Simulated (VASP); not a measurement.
# Where the states of TaN lie

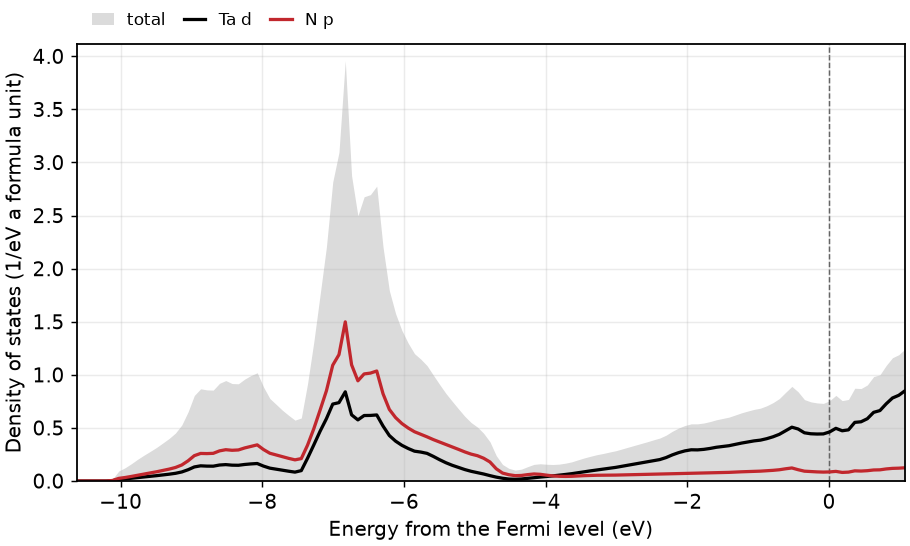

TaN in the cubic space group Fm3̄m, with a = 4.423 Å. Calculated in VASP with the PBE functional and spin–orbit coupling (13 × 13 × 13 k-points). The cell is a computed one from the Materials Project. Zero is the Fermi level.

The density of states at the Fermi level is 0.75 per eV and formula unit; within 0.3 eV of it the states are mostly Ta d (about 60 %). From about −10.1 eV up to zero the filled states follow one another without a break and hold 8 electrons a formula unit. The uppermost eV alone is mostly Ta d (about 60 %), then N p (15 %). The run's other 8 electrons a formula unit lie deeper. The curves by orbital and the shares of the total count only what lies inside spheres round the atoms; the rest lies between them.

The run (VASP, SCF and DOS, PBE, spin-orbit, TaN, 2 atoms, k-mesh 13×13×13, cutoff 520 eV) took 18 s on 2 MPI ranks of Intel Xeon 6975P-C (Granite Rapids), shared host.
